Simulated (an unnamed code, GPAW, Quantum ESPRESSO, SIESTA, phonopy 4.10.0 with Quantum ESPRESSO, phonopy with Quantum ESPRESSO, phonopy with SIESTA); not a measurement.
**Ruthenium (P6_3/mmc): bases and programs for finite displacements**

Aim: the phonons of Ruthenium (P6_3/mmc) from the forces of several programs and bases.

Calculated with Quantum ESPRESSO 7.5; DFT LDA, scalar-relativistic, plane waves, JTH PAW pseudopotentials (first level).

### 1. Starting point

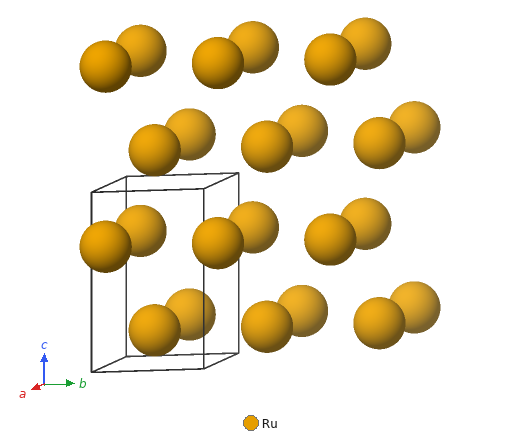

The starting structure, seen slightly off an axis (ruthenium orange). 2×3×2 cells are drawn.

### 2. A probe with smearing

A cheap run with smearing and empty bands tells whether the crystal has a gap, which sets the smearing width and the k meshes later on.

This step: DFT LDA, scalar-relativistic, plane waves, PAW; PAW set soft_1 (unnamed code).

The input, input.yaml:

```yaml
crystal:
  lattice:
    - [2.7058, 0.0, 0.0]
    - [-1.3529, 2.3432915376, 0.0]
    - [0.0, 0.0, 4.2819]
  atoms:
    - { symbol: Ru, position: [0.3333333333, 0.6666666667, 0.25] }
    - { symbol: Ru, position: [0.6666666667, 0.3333333333, 0.75] }
kpoints:
  mp_grid: { grid: [9, 9, 4] }
hamiltonian:
  xc: lda
  pseudopotentials: { kind: paw, paw: { folder: soft_1 }, xc_functional: pbe }
scf:
  occupations: { method: gaussian, width: 0.1 }
output:
  forces: true
  stress: true
  eigenvalues: true
```

The run is started by

```
$ dft run input.yaml --threads 4 --pin off --max-ram 9216MiB --backend cpu --events-out ev --progress --plain --runs-dir out
```

Numbers of over 12 decimals in the logs are rounded to 6 here.

Log:

```text
Engine: dft, aarch64-unknown-linux-gnu
Pseudopotentials: kind: paw
Pseudopotential: Ru, paw, valence charge 16, recommended cutoff 420 eV (normal), soft_1/Ru.paw
Functional definition: SPW92
  exchange = slater_x
  correlation = pw_c
Crystal: 2 atoms, lattice volume = 27.149 Å³
Basis set: ecut = 420 eV, 537 PW (Γ)
Bands: 20, of which v1, the nominal top of the filled ones, is band 16 counted from 1 (15 counted from 0)
Symmetry: 24 space group operations
Space group: P63/mmc (ITA 194), of the structure as read, at distance tolerance 3.0e-5 Å
k-points: 36 of 324
Non-local potential: Ru, projectors of the file, l = 0: 3, l = 1: 2, l = 2: 2, l = 3: 1
PAW form: soft (Blöchl's): semilocal exchange-correlation on the pseudo side does not see the compensation charge
PAW frozen core: Ru, regenerated for the run's functional, and the local potential with it (the file was generated under x = pbe(κ = 0.804, μ = 0.219515), c = pbe(β = 0.066725))
[...]
E_ewald      = -4462.455271
  E_core_change = 1.143369  (= ΣΔE_core)
  E_smearing   = -0.011100  (= −TS)
  E_closure    = -0.000000  (closes the sum)
  Σ components = -11516.618680   (vs F -11516.618680, Δ=0.00e0)
--- Forces (eV/Å), atoms counted from 1 ---
  atom   1  Ru    -0.00000000    -0.00000000     0.00000000
  atom   2  Ru    -0.00000000     0.00000000    -0.00000000
  max |Σ_I F_I| component: 1.85e-17 eV/Å
--- Stress (GPa, compression-positive) ---
      -10.979529       0.000000      -0.000000
        0.000000     -10.979529      -0.000000
       -0.000000      -0.000000     -14.379546
  P = ⅓ Tr σ = -12.1129 GPa (-121.129 kbar)
--- Band table (eV; the first three rows and the last of 36) ---
  k-point 0: bands = [... 12 lower, 20.5725, 21.0916, 21.0916, 21.6150, 21.6150, 24.2068, 24.2068, 24.2859]
  k-point 1: bands = [... 12 lower, 20.2741, 20.7394, 20.7394, 22.3841, 22.3841, 22.4319, 24.1747, 24.1747]
  k-point 2: bands = [... 12 lower, 20.2385, 20.2385, 20.2773, 20.2773, 23.5627, 23.5627, 23.5627, 23.5627]
  k-point 35: bands = [... 12 lower, 20.2945, 20.2945, 21.8237, 21.8237, 24.2451, 24.2451, 31.4341, 31.4341]
[key lines of the parts left out:]
SCF converged after 7 iterations
Free energy (F): -11516.618680 eV
Fermi energy:    23.192043 eV
```

Wall time 1 s (4 threads of Arm Neoverse V1, shared host); peak memory 0.27 GiB.

Worked out from the results:

```yaml
pressure: -12.11 GPa
volume_per_atom: 13.57 Å³
gap_on_the_k_mesh: 0 eV
```

No gap opens on this mesh, so smearing is kept; the start stands at -12 GPa.

### 3. Relaxing the cell, Quantum ESPRESSO LDA

A level has its own equilibrium cell, which is sought here; levels that aren't relaxed below take the first one's cell. Plane waves with JTH PAW potentials: the basis doesn't move with the atoms and converges with the cutoff.

This step: DFT LDA, scalar-relativistic, plane waves, JTH PAW pseudopotentials (Quantum ESPRESSO 7.5).

The input, relax.py:

```python
import os
import numpy as np
from ase.io import read, write
from ase.calculators.espresso import Espresso, EspressoProfile
from ase.constraints import FixSymmetry
from ase.optimize import BFGS
from ase.filters import FrechetCellFilter

def calculator(label):
    return Espresso(profile=EspressoProfile(command='mpirun -n 4 pw.x -nk 4', pseudo_dir=os.path.abspath('pseudo')), directory=label,
                    pseudopotentials={'Ru': 'Ru.upf'}, kpts=(18, 18, 10),
                    input_data=dict(ecutwfc=54.0, ecutrho=270.0, occupations='smearing', smearing='fd', degauss=0.00735, conv_thr=1e-10,
                                    mixing_beta=0.7, electron_maxstep=200, tprnfor=True, tstress=True, disk_io='none'))

atoms = read('POSCAR')
atoms.set_constraint(FixSymmetry(atoms, symprec=1e-3))
atoms.calc = calculator('relax')
opt = BFGS(FrechetCellFilter(atoms), trajectory='relax.traj')
if not opt.run(fmax=0.002, steps=80):
    raise RuntimeError('relaxation not converged')
print('cell', atoms.cell.cellpar().round(4), 'volume per atom', round(atoms.get_volume() / len(atoms), 4))
```

The input, POSCAR:

```
Ru
 1.0000000000000000
     2.7058000000000000    0.0000000000000000    0.0000000000000000
    -1.3529000000000000    2.3432915375999999    0.0000000000000000
     0.0000000000000000    0.0000000000000000    4.2819000000000003
 Ru 
   2
Direct
  0.3333333333000000  0.6666666667000000  0.2500000000000000
  0.6666666667000000  0.3333333333000000  0.7500000000000000
```

The run is started by

```
$ python relax.py
```

Log:

```text
[clock times left out]
Step          Energy          fmax
BFGS:    0   -11502.838720        1.135926
BFGS:    1   -11502.871582        0.466411
BFGS:    2   -11502.877556        0.028153
BFGS:    3   -11502.877591        0.003387
BFGS:    4   -11502.877591        0.004540
BFGS:    5   -11502.452870        5.069687
BFGS:    6   -11502.877591        0.001537
cell [  2.6742   2.6742   4.2244  90.      90.     120.    ] volume per atom 13.0815
```

Relaxation path:

| step | energy less that of the first step (eV) | volume (Å³) |
| --- | --- | --- |
| 1 | 0.0000 | 27.15 |
| 2 | -0.0329 | 26.55 |
| 3 | -0.0388 | 26.14 |
| 4 | -0.0389 | 26.16 |
| 5 | -0.0389 | 26.16 |
| 6 | 0.3859 | 24.95 |
| 7 | -0.0389 | 26.16 |

| conventional cell, symmetrised | before | after | change |
| --- | --- | --- | --- |
| a (Å) | 2.706 | 2.674 | -1.2 % |
| b (Å) | 2.706 | 2.674 | -1.2 % |
| c (Å) | 4.282 | 4.224 | -1.3 % |
| volume (Å³/atom) | 13.57 | 13.08 | -3.6 % |

Final coordinates:

```
CELL_PARAMETERS angstrom
2.67422 0.00000 0.00000
-1.33711 2.31594 0.00000
0.00000 0.00000 4.22437
ATOMIC_POSITIONS crystal
Ru 0.33333 0.66667 0.25000
Ru 0.66667 0.33333 0.75000
```

Worked out from the results:

| Item | Value |
| --- | --- |
| volume per atom | 13.08 Å³ |

The cutoff is raised for this step, since the stress converges more slowly than the forces and a low one would shrink the cell.

### 4. Displaced cells, Quantum ESPRESSO LDA (own cell)

Moving one atom of a 2×2×2 supercell by 0.02 Å and reading all forces gives a row of force constants; symmetry keeps the number of cells small.

The input, forces.py:

```python
import os
import numpy as np
from ase.io import read, write
from ase.calculators.espresso import Espresso, EspressoProfile
from glob import glob

def calculator(label):
    return Espresso(profile=EspressoProfile(command='mpirun -n 4 pw.x -nk 4', pseudo_dir=os.path.abspath('pseudo')), directory=label,
                    pseudopotentials={'Ru': 'Ru.upf'}, kpts=(8, 8, 4),
                    input_data=dict(ecutwfc=40.0, ecutrho=200.0, occupations='smearing', smearing='fd', degauss=0.00735, conv_thr=1e-10,
                                    mixing_beta=0.7, electron_maxstep=200, tprnfor=True, tstress=False, disk_io='none'))

forces = []
for name in sorted(glob('POSCAR-*')):
    atoms = read(name, format='vasp')
    atoms.calc = calculator(name.replace('POSCAR', 'disp'))
    forces.append(atoms.get_forces())
    print(name, 'energy', round(atoms.get_potential_energy(), 6), 'eV  largest force', round(float(abs(forces[-1]).max()), 5), 'eV/A', flush=True)
np.save('forces.npy', np.array(forces))
```

The input, POSCAR:

```
Ru
 1.0000000000000000
     2.6742220072981531    0.0000000000000000    0.0000000000000000
    -1.3371110036490768    2.3159441936796150    0.0000000000000000
     0.0000000000000000    0.0000000000000000    4.2243697999999998
 Ru 
   2
Direct
  0.3333333333333333  0.6666666666666666  0.2500000000000000
  0.6666666666666666  0.3333333333333333  0.7500000000000000
```

The input, displace.py:

```python
import phonopy
from phonopy.interface.calculator import read_crystal_structure, write_supercells_with_displacements

cell, info = read_crystal_structure('POSCAR', interface_mode='vasp')
ph = phonopy.Phonopy(cell, supercell_matrix=[2, 2, 2], primitive_matrix='P')
ph.generate_displacements(distance=0.02)
write_supercells_with_displacements('vasp', ph.supercell, ph.supercells_with_displacements)
ph.save('phonopy_disp.yaml')
print(len(ph.supercells_with_displacements), 'displaced supercells of', len(ph.supercell), 'atoms')
```

The run is started by

```
$ python displace.py
$ python forces.py
```

Log:

```text
POSCAR-001 energy -92022.97198 eV  largest force 0.25309 eV/A
```

The largest force component is 0.25 eV/Å. The forces are taken at 40 Ry, well under the cutoff of the relaxation, so they carry a larger basis error.

### 5. Force constants by phonopy, Quantum ESPRESSO LDA (own cell)

Forces over shifts give the constants, symmetry fills in the rest, and the drift of the forces is removed so that the acoustic modes vanish at Γ. Only wavevectors that fit the supercell are exact.

The input, phonons.py:

```python
import numpy as np
import phonopy

ph = phonopy.load('phonopy_disp.yaml', produce_fc=False, is_nac=False)
f = np.load('forces.npy')
ph.forces = f - f.mean(axis=1, keepdims=True)
ph.produce_force_constants()
ph.symmetrize_force_constants()
ph.run_mesh([2, 2, 2], is_gamma_center=True)
for q, w, x in zip(ph.mesh.qpoints, ph.mesh.weights, ph.mesh.frequencies):
    print('q', np.round(q, 4), 'weight', w, 'THz', np.round(x, 3))
ph.run_mesh([15, 15, 15], is_gamma_center=True)
ph.run_thermal_properties(temperatures=[100, 300], cutoff_frequency=0.05)
for t, F, S, C in zip(*ph.thermal_properties.thermal_properties):
    print(f'T {t:.0f} K  F {F:.3f} kJ/mol  S {S:.3f} J/K/mol  Cv {C:.3f} J/K/mol')
```

The run is started by

```
$ python phonons.py
```

Log:

```text
q [0. 0. 0.] weight 1 THz [-0.     0.     0.     6.117  6.117  8.006]
q [-0.5  0.   0. ] weight 3 THz [4.33  5.458 5.626 6.547 6.621 6.742]
q [ 0.   0.  -0.5] weight 1 THz [4.309 4.309 4.309 4.309 6.683 6.683]
q [-0.5  0.  -0.5] weight 3 THz [4.993 4.993 5.707 5.707 7.86  7.86 ]
T 100 K  F 6.413 kJ/mol  S 14.621 J/K/mol  Cv 27.738 J/K/mol
T 300 K  F -1.275 kJ/mol  S 57.736 J/K/mol  Cv 46.393 J/K/mol
```

Worked out from the results:

* share of modes beyond 3i cm⁻¹ on the dense interpolated mesh: 0
* lowest frequency on the path: 0 cm⁻¹
* highest optical zone-centre mode (no LO-TO term): 267.1 cm⁻¹
* lowest optical zone-centre mode: 204.1 cm⁻¹
* lowest mode on the q mesh (acoustic ones at the zone centre apart): 143.7 cm⁻¹

No LO-TO term; unit eigenvectors of the mass-weighted matrix. Modes at Γ:

| mode | frequency (cm⁻¹) |
| --- | --- |
| 1 | 0.0 |
| 2 | 0.0 |
| 3 | 0.0 |
| 4 | 204.1 |
| 5 | 204.1 |
| 6 | 267.1 |

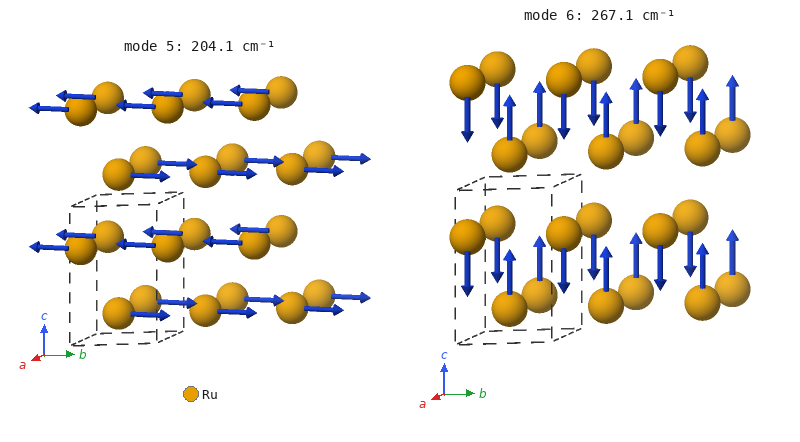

Displacement patterns of modes 5 and 6 at Γ; arrows are exaggerated. 2×3×2 cells are drawn.

Frequencies (cm⁻¹) at each irreducible wavevector; negative means imaginary. Frequencies by wavevector:

| q (fractions) | star | mode 1 | mode 2 | mode 3 | mode 4 | mode 5 | mode 6 |
| --- | --- | --- | --- | --- | --- | --- | --- |
| 0 0 0 | 1 | 0 | 0 | 0 | 204.1 | 204.1 | 267.1 |
| -0.5 0 0 | 3 | 144.4 | 182 | 187.7 | 218.4 | 220.8 | 224.9 |
| 0 0 -0.5 | 1 | 143.7 | 143.7 | 143.7 | 143.7 | 222.9 | 222.9 |
| -0.5 0 -0.5 | 3 | 166.5 | 166.5 | 190.4 | 190.4 | 262.2 | 262.2 |

Phonopy, no LO-TO term. Phonon branches along the path, in cm⁻¹:

| point | branch 1 | branch 2 | branch 3 | branch 4 | branch 5 | branch 6 |
| --- | --- | --- | --- | --- | --- | --- |
| Γ | 0 | 0 | 0 | 204 | 204 | 267 |
| M | 144 | 182 | 188 | 218 | 221 | 225 |
| K | 182 | 184 | 184 | 211 | 211 | 237 |
| Γ | 0 | 0 | 0 | 204 | 204 | 267 |
| A | 144 | 144 | 144 | 144 | 223 | 223 |
| L | 166 | 166 | 190 | 190 | 262 | 262 |
| H | 155 | 155 | 216 | 216 | 259 | 259 |
| A | 144 | 144 | 144 | 144 | 223 | 223 |
| jump to L | 166 | 166 | 190 | 190 | 262 | 262 |
| M | 144 | 182 | 188 | 218 | 221 | 225 |
| jump to H | 155 | 155 | 216 | 216 | 259 | 259 |
| K | 182 | 184 | 184 | 211 | 211 | 237 |

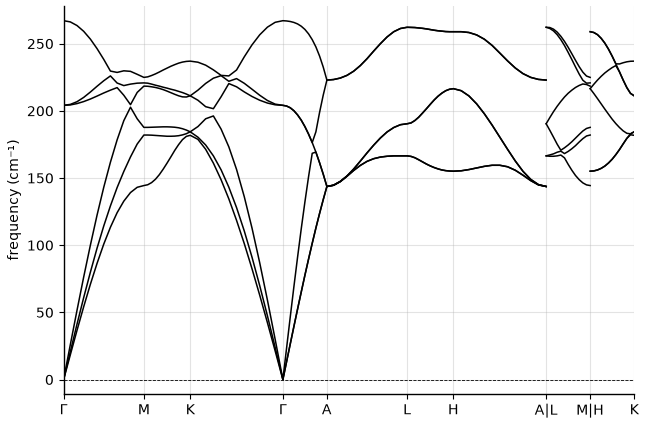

Phonon branches along the path.

The lowest mode on the 2×2×2 mesh, acoustic ones at Γ apart, lies at 144 cm⁻¹.

### 6. The level's own cell, GPAW LDA

A level has its own equilibrium cell, which is sought here; levels that aren't relaxed below take the first one's cell. Plane waves don't move with the atoms and converge with the cutoff; the PAW setups add fixed atomic parts.

This step: DFT LDA, scalar-relativistic, plane waves, GPAW PAW setups (GPAW 26.7.0).

The input, relax.py:

```python
import os
import numpy as np
from ase.io import read, write
from gpaw import GPAW, PW, FermiDirac
from ase.constraints import FixSymmetry
from ase.optimize import BFGS
from ase.filters import FrechetCellFilter

def calculator(label):
    return GPAW(mode=PW(650), xc='LDA', kpts={'size': (18, 18, 10), 'gamma': True}, occupations=FermiDirac(0.1),
                convergence={'forces': 1e-4, 'density': 1e-7}, maxiter=200, txt=label + '.txt')

atoms = read('POSCAR')
atoms.set_constraint(FixSymmetry(atoms, symprec=1e-3))
atoms.calc = calculator('relax')
opt = BFGS(FrechetCellFilter(atoms), trajectory='relax.traj')
if not opt.run(fmax=0.002, steps=80):
    raise RuntimeError('relaxation not converged')
print('cell', atoms.cell.cellpar().round(4), 'volume per atom', round(atoms.get_volume() / len(atoms), 4))
```

POSCAR is that of step 4.

The run is started by

```
$ mpirun -n 4 gpaw python relax.py
```

Log:

```text
[clock times left out]
Step          Energy          fmax
BFGS:    0      -22.023358        0.128143
BFGS:    1      -22.023691        0.047695
BFGS:    2      -22.023706        0.000376
cell [  2.6707   2.6707   4.2182  90.      90.     120.    ] volume per atom 13.0284
cell [  2.6707   2.6707   4.2182  90.      90.     120.    ] volume per atom 13.0284
cell [  2.6707   2.6707   4.2182  90.      90.     120.    ] volume per atom 13.0284
cell [  2.6707   2.6707   4.2182  90.      90.     120.    ] volume per atom 13.0284
```

The steps of the relaxation:

| step | energy less that of the first step (eV) | volume (Å³) |
| --- | --- | --- |
| 1 | 0.0000 | 26.16 |
| 2 | -0.0003 | 26.10 |
| 3 | -0.0003 | 26.06 |

| conventional cell, symmetrised | before | after | change |
| --- | --- | --- | --- |
| a (Å) | 2.674 | 2.671 | -0.1 % |
| b (Å) | 2.674 | 2.671 | -0.1 % |
| c (Å) | 4.224 | 4.218 | -0.1 % |
| volume (Å³/atom) | 13.08 | 13.03 | -0.4 % |

The relaxed structure:

```cif
data_structure
_symmetry_space_group_name_H-M 'P 1'
_symmetry_Int_Tables_number 1
_cell_length_a 2.6707
_cell_length_b 2.6707
_cell_length_c 4.2182
_cell_angle_alpha 90.000
_cell_angle_beta 90.000
_cell_angle_gamma 120.000
_cell_volume 26.06
loop_
_atom_site_label
_atom_site_type_symbol
_atom_site_fract_x
_atom_site_fract_y
_atom_site_fract_z
_atom_site_occupancy
Ru1 Ru 0.33333 0.66667 0.25000 1
Ru2 Ru 0.66667 0.33333 0.75000 1
```

Numbers from this step:

| Item | Value |
| --- | --- |
| volume per atom | 13.03 Å³ |

Its volume is 0.4 % below that of the first level. The cutoff is raised for this step, since the stress converges more slowly than the forces and a low one would shrink the cell.

### 7. Displaced cells, GPAW LDA (own cell)

The input, forces.py:

```python
import os
import numpy as np
from ase.io import read, write
from gpaw import GPAW, PW, FermiDirac
from glob import glob
from ase.parallel import parprint, world

def calculator(label):
    return GPAW(mode=PW(600), xc='LDA', kpts={'size': (8, 8, 4), 'gamma': True}, occupations=FermiDirac(0.1),
                convergence={'forces': 1e-4, 'density': 1e-7}, maxiter=200, txt=label + '.txt')

forces = []
for name in sorted(glob('POSCAR-*')):
    atoms = read(name, format='vasp')
    atoms.calc = calculator(name.replace('POSCAR', 'disp'))
    forces.append(atoms.get_forces())
    parprint(name, 'energy', round(atoms.get_potential_energy(), 6), 'eV  largest force', round(float(abs(forces[-1]).max()), 5), 'eV/A', flush=True)
if world.rank == 0:
    np.save('forces.npy', np.array(forces))
```

The input, POSCAR:

```
Ru
 1.0000000000000000
     2.6707313774343926    0.0000000000000000    0.0000000000000000
    -1.3353656887171963    2.3129212195423898    0.0000000000000000
     0.0000000000000000    0.0000000000000000    4.2182130999999989
 Ru 
   2
Direct
  0.3333333333333333  0.6666666666666666  0.2500000000000000
  0.6666666666666666  0.3333333333333333  0.7500000000000000
```

displace.py is that of step 4.

The run is started by

```
$ python displace.py
$ mpirun -n 4 gpaw python forces.py
```

Log:

```text

```

The run was cut off at its time limit.

The time allotted to this level ran out, so this level gives no phonons.

### 8. Relaxing the cell, SIESTA LDA DZP

A level has its own equilibrium cell, which is sought here; levels that aren't relaxed below take the first one's cell. Strictly confined atomic orbitals (DZP) keep the basis small; forces then carry an error of the basis and a ripple from the real-space grid.

This step: DFT LDA, numerical atomic orbitals (DZP), PseudoDojo norm-conserving pseudopotentials converted to PSML (SIESTA 5.4.2).

The input, relax.py:

```python
import os
import numpy as np
from ase.io import read, write
from ase.units import Rydberg
from ase.calculators.siesta import Siesta
from ase.calculators.siesta.parameters import Species
from ase.constraints import FixSymmetry
from ase.optimize import BFGS
from ase.filters import FrechetCellFilter

def calculator(label):
    return Siesta(label='siesta', directory=label, command='mpirun -n 4 siesta < PREFIX.fdf > PREFIX.out', xc='PW92', basis_set='DZP',
                  energy_shift=0.005 * Rydberg, mesh_cutoff=800 * Rydberg, spin='non-polarized', pseudo_path=os.path.abspath('pseudo'), symlink_pseudos=True,
                  species=[Species(symbol=e, basis_set='DZP', pseudopotential=e + '.psml') for e in ['Ru']],
                  fdf_arguments={'kgrid.MonkhorstPack': ['18 0 0 0.0', '0 18 0 0.0', '0 0 10 0.0'], 'SCF.DM.Tolerance': 1e-6, 'MaxSCFIterations': 200, 'SCF.MustConverge': True,
                                 'ElectronicTemperature': '0.1 eV', 'SCF.Mixer.Weight': 0.2, 'SCF.Mixer.History': 8, 'Diag.ParallelOverK': True,
                                 'Grid.CellSampling': ['0.5 0.5 0.0', '0.5 0.0 0.5', '0.0 0.5 0.5']})

atoms = read('POSCAR')
atoms.set_constraint(FixSymmetry(atoms, symprec=1e-3))
atoms.calc = calculator('relax')
opt = BFGS(FrechetCellFilter(atoms), trajectory='relax.traj')
if not opt.run(fmax=0.002, steps=80):
    raise RuntimeError('relaxation not converged')
print('cell', atoms.cell.cellpar().round(4), 'volume per atom', round(atoms.get_volume() / len(atoms), 4))
```

The input, POSCAR:

```
Ru
 1.0000000000000000
     2.6742220072981531    0.0000000000000000    0.0000000000000000
    -1.3371110036490768    2.3159441936796150    0.0000000000000000
     0.0000000000000000    0.0000000000000000    4.2243697999999998
 Ru 
   2
Direct
  0.3333333333333333  0.6666666666666666  0.2500000000000000
  0.6666666666666666  0.3333333333333333  0.7500000000000000
```

The run is started by

```
$ python relax.py
```

Log:

```text
[clock times left out]
Step          Energy          fmax
BFGS:    0    -5502.717808        0.430016
BFGS:    1    -5502.721715        0.163806
BFGS:    2    -5502.722313        0.019435
BFGS:    3    -5502.722318        0.009786
BFGS:    4    -5502.722321        0.004637
BFGS:    5    -5502.722321        0.001579
cell [  2.6836   2.6836   4.2469  90.      90.     120.    ] volume per atom 13.2441
```

Step by step:

| step | energy less that of the first step (eV) | largest force (eV/Å) | volume (Å³) |
| --- | --- | --- | --- |
| 1 | 0.0000 | 0.0000 | 26.16 |
| 2 | -0.0039 | 0.0007 | 26.37 |
| 3 | -0.0045 | 0.0005 | 26.48 |
| 4 | -0.0045 | 0.0008 | 26.49 |
| 5 | -0.0045 | 0.0006 | 26.49 |
| 6 | -0.0045 | 0.0005 | 26.49 |

| conventional cell, symmetrised | before | after | change |
| --- | --- | --- | --- |
| a (Å) | 2.674 | 2.684 | +0.4 % |
| b (Å) | 2.674 | 2.684 | +0.4 % |
| c (Å) | 4.224 | 4.247 | +0.5 % |
| volume (Å³/atom) | 13.08 | 13.24 | +1.2 % |

Final coordinates:

```
Ru
1.0
     2.68363    0.00000    0.00000
    -1.34182    2.32410    0.00000
     0.00000    0.00000    4.24692
Ru
2
Direct
  0.33333 0.66667 0.25000
  0.66667 0.33333 0.75000
```

Numbers from this step:

```
volume per atom : 13.24 Å³
```

Its volume is 1.2 % above that of the first level.

(Part 1 of 2 ends here.)

[Host names and launcher messages were left out of these logs when they were recorded.]

[Logs are printed without paths, hosts, clocks, repeated set-up lines and the standing remarks that a program may print on its own settings, such as how far it seeks lower states.]

[Hosts, paths, dates, database ids (printed as entryN), source tags and the programs' standing remarks are cut or masked in the printed files.]
